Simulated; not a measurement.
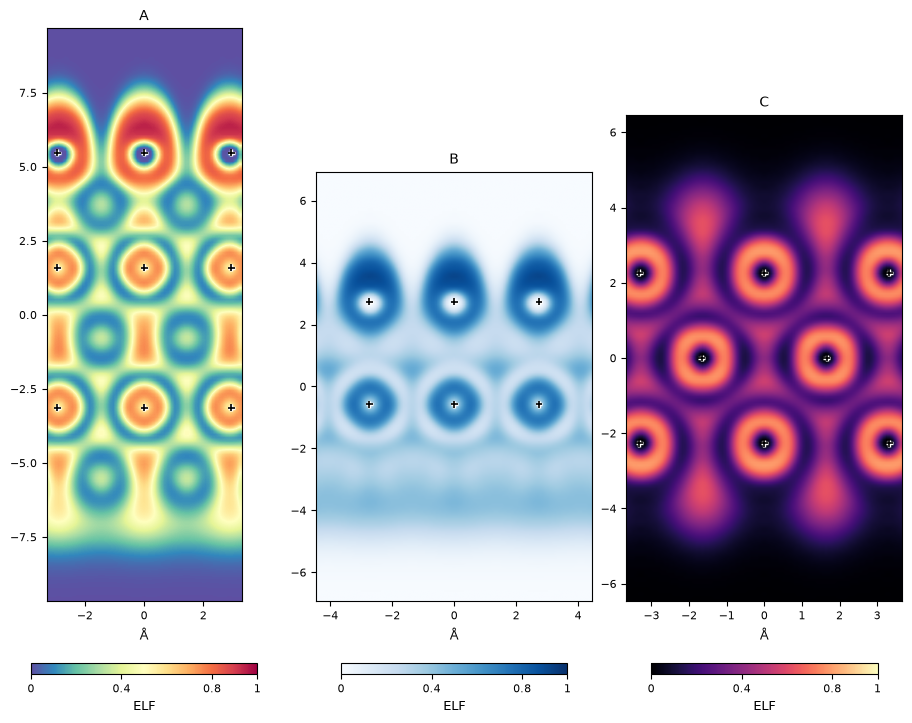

The ELF of 3 systems, each on a plane through atoms (crosses mark nuclei in the plane).

Method: DFT PBE, scalar-relativistic, plane waves, PAW.

System 1: Mo3C (slab), the (100) plane of the calculation cell, a cut from vacuum to vacuum. A point of a scan over the structure, not its minimum; not relaxed (largest force 1.6 eV/Å); computed without spin polarisation; PAW files of the earlier set (soft_1).

```
CELL_PARAMETERS angstrom
2.73705 0.00000 0.00000
-0.91235 2.58051 0.00000
0.00000 0.00000 19.80824
ATOMIC_POSITIONS crystal
Mo 0.50000 0.50000 0.20194
Mo 0.00000 0.00000 0.31069
Mo 0.50000 0.50000 0.41943
C 0.00000 0.00000 0.47747
```

System 2: Ti5S (slab), the (010) plane of the calculation cell, a cut from vacuum to vacuum. A point of a scan over the structure, not its minimum; not relaxed (largest force 0.9 eV/Å); computed without spin polarisation; PAW files of the earlier set (soft_1).

```yaml
crystal:
  lattice:
    - [2.93816, 0.00000, 0.00000]
    - [-1.46908, 2.54452, 0.00000]
    - [0.00000, 0.00000, 24.71171]
  atoms:
    - { symbol: Ti, position: [0.66667, 0.33333, 0.16187] }
    - { symbol: Ti, position: [0.33333, 0.66667, 0.25596] }
    - { symbol: Ti, position: [0.66667, 0.33333, 0.35067] }
    - { symbol: Ti, position: [0.33333, 0.66667, 0.44757] }
    - { symbol: Ti, position: [0.66667, 0.33333, 0.53463] }
    - { symbol: S, position: [0.33333, 0.66667, 0.60439] }
```

System 3: Ta (slab), the (11̄0) plane of the calculation cell, a cut from vacuum to vacuum. Computed without spin polarisation; PAW files of the earlier set (soft_1).

```xyz
3
Lattice="2.8743 0.0000 0.0000 -0.9581 2.7099 0.0000 0.0000 0.0000 18.6937" Properties=species:S:1:pos:R:3 pbc="T T T"
Ta    0.9581    1.3550    7.0001
Ta    0.0000    0.0000    9.2637
Ta    0.9581    1.3550   11.5267
```

**Which map belongs to which system?**

Panel A is system 2, Ti5S: the plane holds Ti and S. Panel B is system 1, Mo3C: the plane holds Mo and C. Mo–Mo (2.74 Å): the ELF is about 0.30 at the midpoint: no shared electron pair shows on this line. Panel C is system 3, Ta: the plane holds Ta. Ta–Ta (2.81 Å): the ELF is about 0.35 at the midpoint.

Timing: 3 timed runs behind this (PBE relaxation; inputs of 3 to 6 atoms) took 16 to 75 s of wall time each, on one thread of various AMD EPYC and Arm Neoverse processors. Launch command: `dft run input.yaml --threads 1 --pin off --max-ram 3072MiB --backend cpu --events-out ev --progress --plain --runs-dir out`. The hosts were shared with other jobs. The program was a development build.
